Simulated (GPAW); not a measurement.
# Absorption coefficient of BP

BP, cubic, space group F4̄3m (No. 216), a = 4.538 Å. The response was computed with PBE in GPAW, with local fields in the random-phase approximation (RPA), on a mesh of 15 × 15 × 15 k-points, with Lorentzian lines of 0.24 eV full width, widened afterwards by a Gaussian of 0.48 eV to dampen the ripples of the k-mesh. The curve follows from the dielectric function.

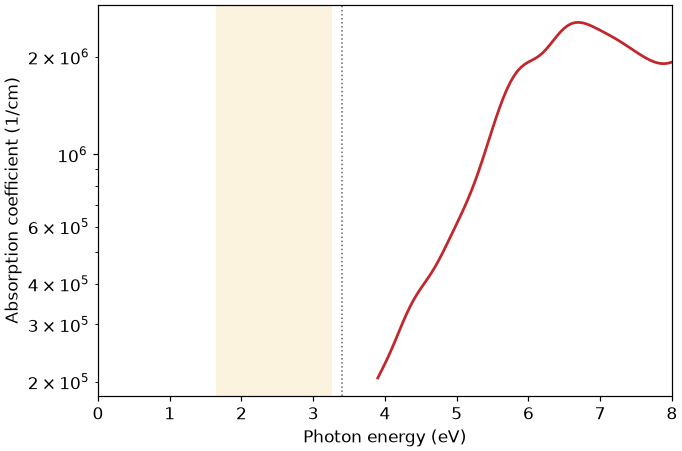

The dotted line marks the smallest vertical gap on the mesh, 3.41 eV. The absorption curve is drawn from 3.9 eV on, since nearer the gap the width of the lines shapes it. At 4.5 eV the coefficient is 390000 per cm, so the intensity falls to 1/e within 25.8 nm. Visible light is shaded.

Small bumps, above all near the onset, can be left over from the k-mesh. Excitons are missing, so measured absorption is stronger near its onset. The smallest gap of all, 1.25 eV on the mesh, is indirect; the weak absorption that sets in there needs phonons and is missing here. PBE as a rule gives too small gaps, so direct absorption probably starts at a higher energy in the real crystal.

Wall times in the study that this comes from, which may hold more runs than are used here (GPAW, PBE, BP, 2 atoms, cutoff 550 eV), all on 1 thread of AMD EPYC 7B13 (Zen 3), shared host:

| run | k-mesh | local-field cutoff | wall time |
| --- | --- | --- | --- |
| SCF | 9×9×9 | – | 4.9 s |
| states at fixed density | 15×15×15 | – | 25 s |
| dielectric function | 15×15×15 | 70 eV | 4.9 s |

Each time is that of one step. Some steps read the files of earlier runs, which need not all be listed here.
